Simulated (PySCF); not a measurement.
# C3H5ClO: a look at the electrons

For C3H5ClO, the scripts below compute its lowest excited states, analyse its density (charges, bond critical points, surface potential), pull one bond apart with RHF, UHF and CASSCF and see where an electron leaves and enters.

Method: levels as typed in each script, gas phase, geometry from GFN2-xTB; program: PySCF 2.14.0.

### 1 Starting geometry

SMILES `CO/C=C/Cl`, 10 atoms, charge 0, spin multiplicity 1.

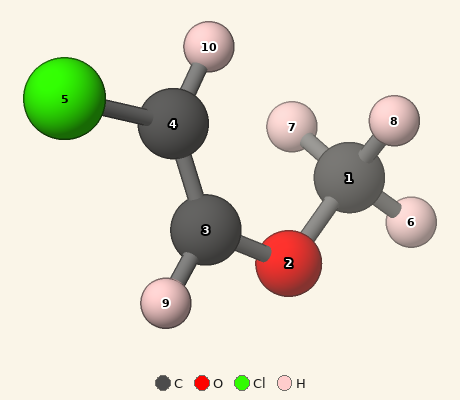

The structure; carbon dark grey, oxygen red, chlorine green, hydrogen pink; atoms are numbered from 1 in the order of the file.

As a file:

```xyz
10
charge 0, multiplicity 1
C     2.38976    0.60490   -0.00015
O     1.76609   -0.65978    0.00023
C     0.41915   -0.69342   -0.00008
C    -0.41807    0.33755    0.00017
Cl   -2.12349    0.07972   -0.00004
H     3.46058    0.41077    0.00006
H     2.12024    1.17740   -0.89283
H     2.12032    1.17809    0.89172
H     0.06301   -1.71398   -0.00047
H    -0.13862    1.37648    0.00075
```

### 2 Excited states (CAM-B3LYP/6-311+g**)

File input.py:

```python
import numpy as np
from pyscf import gto, scf, dft, tdscf
from pyscf.scf import atom_ks, atom_hf
from scipy.linalg import block_diag

def solve(mol, dm0=None, hcore=None):
    mf = (dft.UKS if mol.spin else dft.RKS)(mol, xc='camb3lyp')
    mf.grids.level = 3
    mf = mf.density_fit(auxbasis='def2-universal-jkfit')
    mf.conv_tol, mf.max_cycle = 1e-8, 80
    if hcore is not None:
        mf.get_hcore = lambda *args: hcore
    mf.kernel(dm0)
    if not mf.converged:
        mf = mf.newton().run(mf.mo_coeff, mf.mo_occ, max_cycle=30)
    assert mf.converged, 'SCF not converged'
    return mf

mol = gto.M(atom='''
C      2.38976     0.60490    -0.00015
O      1.76609    -0.65978     0.00023
C      0.41915    -0.69342    -0.00008
C     -0.41807     0.33755     0.00017
Cl    -2.12349     0.07972    -0.00004
H      3.46058     0.41077     0.00006
H      2.12024     1.17740    -0.89283
H      2.12032     1.17809     0.89172
H      0.06301    -1.71398    -0.00047
H     -0.13862     1.37648     0.00075
''', basis='6-311+g**', charge=0, spin=0, verbose=4)
mf = solve(mol)
td = mf.TDA()
td.nstates, td.singlet, td.conv_tol = 6, True, 1e-5
td.kernel()
td.analyze()
x, y = np.array([p[0] for p in td.xy]), np.array([p[1] + 0 * p[0] for p in td.xy])
f, mu = td.oscillator_strength(), td.transition_dipole()
nto = [td.get_nto(state=i + 1, verbose=4) for i in range(len(td.e))]
# spherically averaged free atoms, for the promolecule
atm = atom_ks.get_atm_nrks(mol, xc='camb3lyp')
pro = block_diag(*[(atm[a[0]][2] * atm[a[0]][3]) @ atm[a[0]][2].T for a in mol._atom])
np.savez('result.npz', e=td.e, f=f, ok=td.converged, w=[n[0] for n in nto], nto=[n[1] for n in nto], x=x, y=y, c=mf.mo_coeff, occ=mf.mo_occ, eps=mf.mo_energy, pro=pro, mu=mu)
```

On the command line:

```bash
OMP_NUM_THREADS=1 python input.py
```

What it wrote:

```text
[ENV] PYSCF_TMPDIR <dir>
[ENV] PYSCF_MAX_MEMORY 1375
[INPUT] verbose = 4
[INPUT] num. atoms = 10
[INPUT] num. electrons = 48
[INPUT] charge = 0
[INPUT] spin (= nelec alpha-beta = 2S) = 0
[INPUT] symmetry False subgroup None
[INPUT] Mole.unit = angstrom
[INPUT] Symbol           X                Y                Z      unit          X                Y                Z       unit  Magmom
[INPUT]  1 C      2.389760000000   0.604900000000  -0.000150000000 AA    4.515991903441   1.143095332749  -0.000283458919 Bohr   0.0
[INPUT]  2 O      1.766090000000  -0.659780000000   0.000230000000 AA    3.337426411333  -1.246803502466   0.000434637009 Bohr   0.0
[INPUT]  3 C      0.419150000000  -0.693420000000  -0.000080000000 AA    0.792078705111  -1.310373889296  -0.000151178090 Bohr   0.0
[INPUT]  4 C     -0.418070000000   0.337550000000   0.000170000000 AA   -0.790037800897   0.637877053347   0.000321253441 Bohr   0.0
[INPUT]  5 Cl    -2.123490000000   0.079720000000  -0.000040000000 AA   -4.012814528253   0.150648966650  -0.000075589045 Bohr   0.0
[INPUT]  6 H      3.460580000000   0.410770000000   0.000060000000 AA    6.539548432147   0.776242800188   0.000113383567 Bohr   0.0
[INPUT]  7 H      2.120240000000   1.177400000000  -0.892830000000 AA    4.006672918348   2.224963539063  -1.687204175795 Bohr   0.0
[INPUT]  8 H      2.120320000000   1.178090000000   0.891720000000 AA    4.006824096438   2.226267450089   1.685106579797 Bohr   0.0
[INPUT]  9 H      0.063010000000  -1.713980000000  -0.000470000000 AA    0.119071643109  -3.238952782982  -0.000888171279 Bohr   0.0
[INPUT] 10 H     -0.138620000000   1.376480000000   0.000750000000 AA   -0.261953835387   2.601170215941   0.001417294593 Bohr   0.0

nuclear repulsion = 208.954142810734
number of shells = 74
number of NR pGTOs = 232
number of NR cGTOs = 148
basis = 6-311+g**
ecp = {}

******** <class 'pyscf.df.df_jk.DFRKS'> ********
method = DFRKS
initial guess = minao
damping factor = 0
level_shift factor = 0
DIIS = <class 'pyscf.scf.diis.CDIIS'>
diis_start_cycle = 1
diis_space = 8
diis_damp = 0
SCF conv_tol = 1e-08
SCF conv_tol_grad = None
SCF max_cycles = 80
direct_scf = False
XC library pyscf.dft.libxc version 7.0.0
    S. Lehtola, C. Steigemann, M. J.T. Oliveira, and M. A.L. Marques.,  SoftwareX 7, 1–5 (2018)
XC functionals = camb3lyp
    T. Yanai, D. P. Tew, and N. C. Handy.,  Chem. Phys. Lett. 393, 51 (2004)
radial grids:
    Treutler-Ahlrichs [JCP 102, 346 (1995); DOI:10.1063/1.469408] (M4) radial grids

becke partition: Becke, JCP 88, 2547 (1988); DOI:10.1063/1.454033
pruning grids: <function nwchem_prune at 0xe26a9a237600>
grids dens level: 3
symmetrized grids: False
atomic radii adjust function: <function treutler_atomic_radii_adjust at 0xe26a9a270540>
small_rho_cutoff = 0
Set gradient conv threshold to 0.0001
Initial guess from minao.
tot grids = 124360
******** <class 'pyscf.df.df.DF'> ********
auxbasis = def2-universal-jkfit
******** <class 'pyscf.df.df.DF'> ********
auxbasis = auxmol.basis = def2-universal-jkfit
init E= -653.361341294924
  HOMO = -0.254779809311679  LUMO = -0.0114718443563577  gap/eV = 6.62075
cycle= 1 E= -652.6461623961  delta_E= 0.715  |g|= 0.522  |ddm|= 2.82
  HOMO = -0.265741423861131  LUMO = 0.0200163008031691  gap/eV = 7.77586
cycle= 2 E= -652.619060054779  delta_E= 0.0271  |g|= 0.673  |ddm|= 1.31
  HOMO = -0.290925370512475  LUMO = 0.0252616514774065  gap/eV = 8.60389
cycle= 3 E= -652.69585681995  delta_E= -0.0768  |g|= 0.0776  |ddm|= 0.644
  HOMO = -0.294330320071666  LUMO = 0.0271503866737854  gap/eV = 8.74794
cycle= 4 E= -652.696923832924  delta_E= -0.00107  |g|= 0.0292  |ddm|= 0.107
  HOMO = -0.294349490099595  LUMO = 0.0272289835788899  gap/eV = 8.75060
cycle= 5 E= -652.697106500467  delta_E= -0.000183  |g|= 0.00808  |ddm|= 0.0411
  HOMO = -0.29408138865156  LUMO = 0.0271938130524513  gap/eV = 8.74234
cycle= 6 E= -652.697122299405  delta_E= -1.58e-05  |g|= 0.00234  |ddm|= 0.0162
  HOMO = -0.294086208675609  LUMO = 0.0272569914271235  gap/eV = 8.74419
cycle= 7 E= -652.697123491663  delta_E= -1.19e-06  |g|= 0.000537  |ddm|= 0.00674
  HOMO = -0.294150169937884  LUMO = 0.0272448176872487  gap/eV = 8.74560
cycle= 8 E= -652.697123575331  delta_E= -8.37e-08  |g|= 0.000161  |ddm|= 0.00158
  HOMO = -0.294121046310699  LUMO = 0.0272456842813996  gap/eV = 8.74483
cycle= 9 E= -652.697123583339  delta_E= -8.01e-09  |g|= 4.26e-05  |ddm|= 0.000435
  HOMO = -0.294132472080415  LUMO = 0.0272460612986569  gap/eV = 8.74516
Extra cycle  E= -652.697123583638  delta_E= -2.99e-10  |g|= 3.57e-05  |ddm|= 0.000156
converged SCF energy = -652.697123583638

******** <class 'pyscf.tdscf.rks.TDA'> for <class 'pyscf.df.df_jk.DFRKS'> ********
nstates = 6 singlet
deg_eia_thresh = 1.000e-03
wfnsym = None
conv_tol = 1e-05
eigh lindep = 1e-12
eigh level_shift = 0
eigh max_cycle = 100

Excitation energies (eV)
[5.90379855 6.14888104 6.60831684 6.81024286 7.02823046 7.26513479]

** Singlet excitation energies and oscillator strengths **
Excited State   1:      5.90380 eV    210.01 nm  f=0.0067
      24 -> 25        0.35274
      24 -> 26       -0.44584
      24 -> 29       -0.33931
      24 -> 34        0.16223
      24 -> 37       -0.12392
Excited State   2:      6.14888 eV    201.64 nm  f=0.0078
      24 -> 25       -0.53499
      24 -> 26       -0.36506
      24 -> 27       -0.20985
      24 -> 37       -0.10588
Excited State   3:      6.60832 eV    187.62 nm  f=0.0006
      24 -> 26       -0.25774
      24 -> 27        0.55591
      24 -> 29        0.28841
      24 -> 37        0.10500
Excited State   4:      6.81024 eV    182.06 nm  f=0.3561
      24 -> 28       -0.68315
Excited State   5:      7.02823 eV    176.41 nm  f=0.0083
      24 -> 25        0.21965
      24 -> 26       -0.24073
      24 -> 27       -0.31996
      24 -> 29        0.35920
      24 -> 31        0.24546
      24 -> 32        0.22722
      24 -> 34       -0.15807
Excited State   6:      7.26513 eV    170.66 nm  f=0.0259
      24 -> 30        0.67030
      24 -> 33       -0.17737

** Transition electric dipole moments (AU) **
state          X           Y           Z        Dip. S.      Osc.
  1         0.0006     -0.0002     -0.2145      0.0460      0.0067
  2        -0.0004      0.0000      0.2281      0.0520      0.0078
  3         0.0001     -0.0001      0.0595      0.0035      0.0006
  4         1.3479     -0.5636     -0.0005      2.1344      0.3561
  5        -0.0013      0.0008     -0.2193      0.0481      0.0083
  6         0.1673     -0.3428     -0.0004      0.1455      0.0259

** Transition velocity dipole moments (imaginary part, AU) **
state          X           Y           Z        Dip. S.      Osc.
  1         0.0001      0.0000     -0.0632      0.0040      0.0123
  2        -0.0001     -0.0000      0.0277      0.0008      0.0023
  3         0.0000     -0.0000      0.0668      0.0045      0.0122
  4         0.1903      0.0281     -0.0001      0.0370      0.0986
  5        -0.0002     -0.0000     -0.0143      0.0002      0.0005
  6         0.0132     -0.0301      0.0001      0.0011      0.0027

** Transition magnetic dipole moments (imaginary part, AU) **
state          X           Y           Z
  1         0.1173      0.2162      0.0000
  2        -0.1127      0.5492      0.0002
  3         0.0370     -0.2020     -0.0003
...
    vir-NTO: 0.995375 (MO #28)
State 5: 7.02823 eV  NTO largest component 0.9731148529726898
    occ-NTO: 0.998657 (MO #24)
    vir-NTO: 0.321416 (MO #25) + -0.348613 (MO #26) + -0.457808 (MO #27) + 0.513641 (MO #29) + 0.352851 (MO #31) + 0.323780 (MO #32)
State 6: 7.26513 eV  NTO largest component 0.9852739670821398
    occ-NTO: 0.997742 (MO #24)
    vir-NTO: 0.957800 (MO #30)
Spherically averaged atomic KS for {'Cl', 'O', 'H', 'C'}

******** <class 'pyscf.scf.atom_ks.AtomSphAverageRKS'> ********
method = AtomSphAverageRKS
initial guess = vsap
damping factor = 0
level_shift factor = 0
diis_start_cycle = 1
diis_space = 12
SCF conv_tol = 1e-09
SCF conv_tol_grad = None
SCF max_cycles = 50
direct_scf = True
direct_scf_tol = 1e-13
XC library pyscf.dft.libxc version 7.0.0
    S. Lehtola, C. Steigemann, M. J.T. Oliveira, and M. A.L. Marques.,  SoftwareX 7, 1–5 (2018)
XC functionals = camb3lyp
    T. Yanai, D. P. Tew, and N. C. Handy.,  Chem. Phys. Lett. 393, 51 (2004)
radial grids:
    Treutler-Ahlrichs [JCP 102, 346 (1995); DOI:10.1063/1.469408] (M4) radial grids

becke partition: Becke, JCP 88, 2547 (1988); DOI:10.1063/1.454033
pruning grids: <function nwchem_prune at 0xe26a9a237600>
grids dens level: 3
symmetrized grids: False
atomic radii adjust function: <function treutler_atomic_radii_adjust at 0xe26a9a270540>
User specified grid scheme (100, 434)
small_rho_cutoff = 0
Set gradient conv threshold to 3.16228e-05
tot grids = 24752
init E= 171.377998154668
cycle= 1 E= 171.335154413644  delta_E= -0.0428  |g|=    0  |ddm|= 0.587
cycle= 2 E= 171.322740296577  delta_E= -0.0124  |g|=    0  |ddm|= 0.387
cycle= 3 E= 171.311115175735  delta_E= -0.0116  |g|=    0  |ddm|= 0.19
cycle= 4 E= 171.310769908591  delta_E= -0.000345  |g|=    0  |ddm|= 0.0614
cycle= 5 E= 171.310502208661  delta_E= -0.000268  |g|=    0  |ddm|= 0.0302
cycle= 6 E= 171.310492618859  delta_E= -9.59e-06  |g|=    0  |ddm|= 0.0101
cycle= 7 E= 171.310485351028  delta_E= -7.27e-06  |g|=    0  |ddm|= 0.00501
cycle= 8 E= 171.310485086019  delta_E= -2.65e-07  |g|=    0  |ddm|= 0.00167
cycle= 9 E= 171.310484885914  delta_E= -2e-07  |g|=    0  |ddm|= 0.000832
cycle= 10 E= 171.310484878596  delta_E= -7.32e-09  |g|=    0  |ddm|= 0.000277
cycle= 11 E= 171.310484873074  delta_E= -5.52e-09  |g|=    0  |ddm|= 0.000138
cycle= 12 E= 171.310484872782  delta_E= -2.92e-10  |g|=    0  |ddm|= 1.53e-05
Extra cycle  E= 171.310484872742  delta_E= -4.02e-11  |g|=    0  |ddm|= 2.05e-05
Atomic HF for atom  C  converged. SCF energy = 171.310484872742

******** <class 'pyscf.scf.atom_ks.AtomSphAverageRKS'> ********
method = AtomSphAverageRKS
initial guess = vsap
damping factor = 0
level_shift factor = 0
diis_start_cycle = 1
diis_space = 12
SCF conv_tol = 1e-09
SCF conv_tol_grad = None
SCF max_cycles = 50
direct_scf = True
direct_scf_tol = 1e-13
XC library pyscf.dft.libxc version 7.0.0
    S. Lehtola, C. Steigemann, M. J.T. Oliveira, and M. A.L. Marques.,  SoftwareX 7, 1–5 (2018)
XC functionals = camb3lyp
    T. Yanai, D. P. Tew, and N. C. Handy.,  Chem. Phys. Lett. 393, 51 (2004)
radial grids:
    Treutler-Ahlrichs [JCP 102, 346 (1995); DOI:10.1063/1.469408] (M4) radial grids

becke partition: Becke, JCP 88, 2547 (1988); DOI:10.1063/1.454033
pruning grids: <function nwchem_prune at 0xe26a9a237600>
grids dens level: 3
symmetrized grids: False
atomic radii adjust function: <function treutler_atomic_radii_adjust at 0xe26a9a270540>
User specified grid scheme (100, 434)
small_rho_cutoff = 0
Set gradient conv threshold to 3.16228e-05
tot grids = 24752
init E= 134.136525316389
cycle= 1 E= 134.134092271215  delta_E= -0.00243  |g|=    0  |ddm|= 0.0928
cycle= 2 E= 134.133967711697  delta_E= -0.000125  |g|=    0  |ddm|= 0.0408
cycle= 3 E= 134.133601849758  delta_E= -0.000366  |g|=    0  |ddm|= 0.022
cycle= 4 E= 134.133601163022  delta_E= -6.87e-07  |g|=    0  |ddm|= 0.00307
cycle= 5 E= 134.133599183825  delta_E= -1.98e-06  |g|=    0  |ddm|= 0.00162
cycle= 6 E= 134.133599180187  delta_E= -3.64e-09  |g|=    0  |ddm|= 0.000225
cycle= 7 E= 134.133599169724  delta_E= -1.05e-08  |g|=    0  |ddm|= 0.000102
cycle= 8 E= 134.133599169691  delta_E= -3.31e-11  |g|=    0  |ddm|= 4.33e-06
Extra cycle  E= 134.133599169689  delta_E= -1.88e-12  |g|=    0  |ddm|= 5.12e-06
Atomic HF for atom  O  converged. SCF energy = 134.133599169689

******** <class 'pyscf.scf.atom_ks.AtomSphAverageRKS'> ********
method = AtomSphAverageRKS
initial guess = vsap
damping factor = 0
level_shift factor = 0
diis_start_cycle = 1
diis_space = 12
SCF conv_tol = 1e-09
SCF conv_tol_grad = None
SCF max_cycles = 50
direct_scf = True
direct_scf_tol = 1e-13
XC library pyscf.dft.libxc version 7.0.0
    S. Lehtola, C. Steigemann, M. J.T. Oliveira, and M. A.L. Marques.,  SoftwareX 7, 1–5 (2018)
XC functionals = camb3lyp
    T. Yanai, D. P. Tew, and N. C. Handy.,  Chem. Phys. Lett. 393, 51 (2004)
radial grids:
    Treutler-Ahlrichs [JCP 102, 346 (1995); DOI:10.1063/1.469408] (M4) radial grids

becke partition: Becke, JCP 88, 2547 (1988); DOI:10.1063/1.454033
pruning grids: <function nwchem_prune at 0xe26a9a237600>
grids dens level: 3
symmetrized grids: False
atomic radii adjust function: <function treutler_atomic_radii_adjust at 0xe26a9a270540>
User specified grid scheme (100, 434)
small_rho_cutoff = 0
Set gradient conv threshold to 3.16228e-05
tot grids = 23744
init E= -251.107824729843
cycle= 1 E= -251.112848424418  delta_E= -0.00502  |g|=    0  |ddm|= 0.103
cycle= 2 E= -251.113087869636  delta_E= -0.000239  |g|=    0  |ddm|= 0.0588
cycle= 3 E= -251.11317724785  delta_E= -8.94e-05  |g|=    0  |ddm|= 0.0299
cycle= 4 E= -251.113190761671  delta_E= -1.35e-05  |g|=    0  |ddm|= 0.0148
cycle= 5 E= -251.113197351369  delta_E= -6.59e-06  |g|=    0  |ddm|= 0.00737
cycle= 6 E= -251.113197903727  delta_E= -5.52e-07  |g|=    0  |ddm|= 0.00299
cycle= 7 E= -251.113198172836  delta_E= -2.69e-07  |g|=    0  |ddm|= 0.00149
cycle= 8 E= -251.113198195397  delta_E= -2.26e-08  |g|=    0  |ddm|= 0.000603
cycle= 9 E= -251.113198206387  delta_E= -1.1e-08  |g|=    0  |ddm|= 0.000302
cycle= 10 E= -251.113198207308  delta_E= -9.21e-10  |g|=    0  |ddm|= 0.000122
Extra cycle  E= -251.113198207635  delta_E= -3.27e-10  |g|=    0  |ddm|= 7.26e-05
Atomic HF for atom  Cl  converged. SCF energy = -251.113198207635

******** <class 'pyscf.scf.atom_ks.AtomSphAverageRKS'> ********
method = AtomSphAverageRKS
initial guess = vsap
damping factor = 0
level_shift factor = 0
diis_start_cycle = 1
diis_space = 12
SCF conv_tol = 1e-09
SCF conv_tol_grad = None
SCF max_cycles = 50
direct_scf = True
direct_scf_tol = 1e-13
XC library pyscf.dft.libxc version 7.0.0
    S. Lehtola, C. Steigemann, M. J.T. Oliveira, and M. A.L. Marques.,  SoftwareX 7, 1–5 (2018)
XC functionals = camb3lyp
    T. Yanai, D. P. Tew, and N. C. Handy.,  Chem. Phys. Lett. 393, 51 (2004)
radial grids:
    Treutler-Ahlrichs [JCP 102, 346 (1995); DOI:10.1063/1.469408] (M4) radial grids

becke partition: Becke, JCP 88, 2547 (1988); DOI:10.1063/1.454033
pruning grids: <function nwchem_prune at 0xe26a9a237600>
grids dens level: 3
symmetrized grids: False
atomic radii adjust function: <function treutler_atomic_radii_adjust at 0xe26a9a270540>
User specified grid scheme (100, 434)
small_rho_cutoff = 0
Set gradient conv threshold to 3.16228e-05
tot grids = 26240
init E= 208.549410451241
cycle= 1 E= 208.540574686405  delta_E= -0.00884  |g|=    0  |ddm|= 0.235
cycle= 2 E= 208.540564836699  delta_E= -9.85e-06  |g|=    0  |ddm|= 0.00474
cycle= 3 E= 208.540564818626  delta_E= -1.81e-08  |g|=    0  |ddm|= 0.000368
cycle= 4 E= 208.540564818587  delta_E= -3.89e-11  |g|=    0  |ddm|= 6.64e-06
Extra cycle  E= 208.540564818587  delta_E= -1.14e-13  |g|=    0  |ddm|= 9.53e-07
Atomic HF for atom  H  converged. SCF energy = 208.540564818587
```

Run time: 7.7 min. Hardware: 1 thread of Arm Neoverse V2, shared host; peak memory 0.77 GiB.

The free atoms at the end serve only for the promolecule density; their printed energies are not used.

### 3 Analysis of result.npz

TDA singlet states:

```csv
state,energy (eV),f,leading pair's weight
S1,5.90,0.007,0.99
S2,6.15,0.008,0.99
S3,6.61,0.001,0.98
S4,6.81,0.356,0.95
S5,7.03,0.008,0.97
S6,7.26,0.026,0.98
```

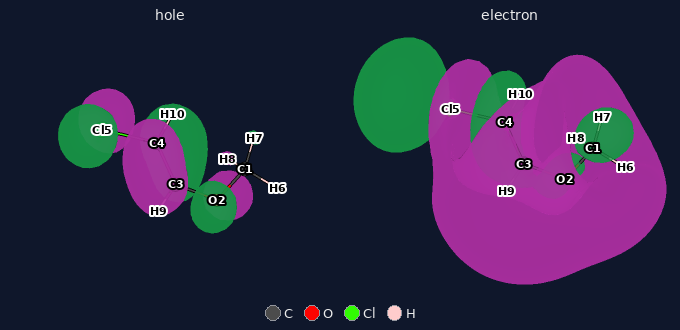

Leading natural transition orbital pair of S₁ (TDA singlet states); the surfaces enclose about 85 % of each orbital's density.

**Characterise the state.**

5.90 eV (210 nm), f = 0.007, π → spatially extended orbital; the leading pair carries 99 %; hole on C4 (29 %), Cl5 (24 %) and C3 (21 %), electron on Cl5 (28 %), C4 (19 %) and C3 (16 %); their centroids lie 0.3 Å apart. The HOMO–LUMO gap is 8.74 eV.

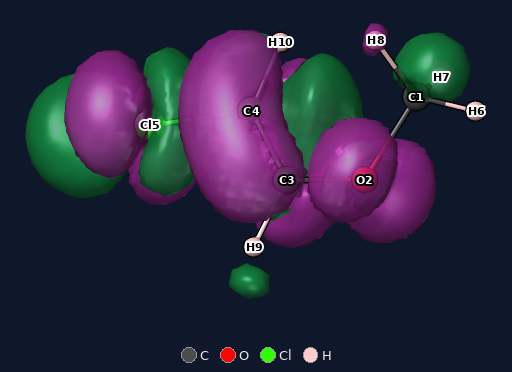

Unrelaxed difference density of S₁ less the ground state (TDA singlet states), ±0.01 e/Å³; green: gain, purple: loss.

**How does the charge move on excitation?**

0.71 e is displaced in all, of which about 0.3 e passes between atoms: O2 (0.10 e) and C4 (0.10 e) lose electrons and H9 (0.07 e) and C1 (0.06 e) gain them. The state: 5.90 eV (210 nm), f = 0.007, π → spatially extended orbital; the leading pair carries 99 %; hole on C4 (29 %), Cl5 (24 %) and C3 (21 %), electron on Cl5 (28 %), C4 (19 %) and C3 (16 %); their centroids lie 0.3 Å apart.

(Part 1 of 4 ends here.)
